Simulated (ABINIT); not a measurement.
# Band structure of BN

Qingsongite (BN), cubic, space group F4̄3m (No. 216), with a = 3.615 Å. The plot shows bands computed with LDA in ABINIT (a plane-wave cutoff of 980 eV). Dots are the computed points. Zero is the top of the valence band.

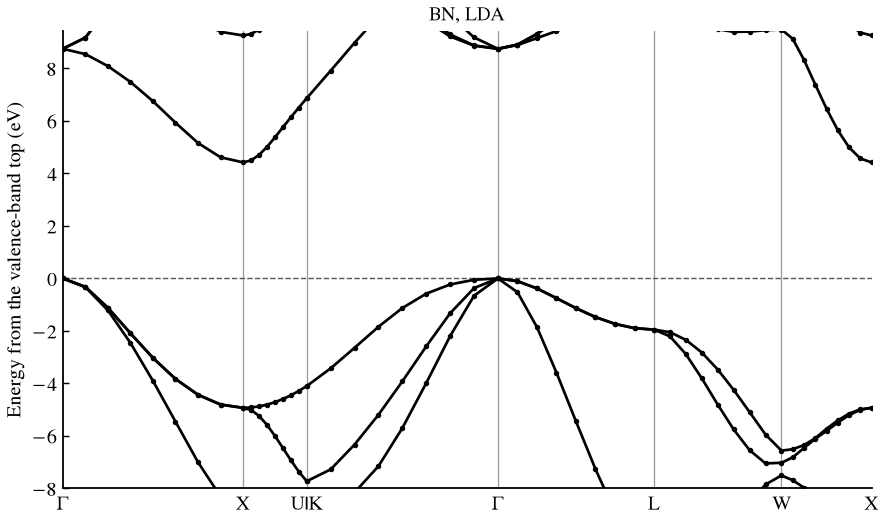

## Read from the plot

1. Where on the path is the highest filled state?
2. Where is the bottom of the conduction band?
3. Is the gap on this path direct, and how large is it?

## Answers

1. At Γ.
2. At X.
3. Indirect, 4.42 eV; the smallest vertical gap is 8.75 eV.

Gaps from LDA tend to fall short of measured ones, often by a third or more.

Measured cost of this study's runs, whether or not they are used above (ABINIT, LDA, BN, 2 atoms, cutoff 36 Ha), all on 4 MPI ranks of Arm Neoverse V1, shared host:

| run | k-mesh | wall time |
| --- | --- | --- |
| SCF | 10×10×10 | 4.8 s |
| bands | – | 3.6 s |

Each time is that of one step. Some steps read the files of earlier runs, which need not all be listed here.
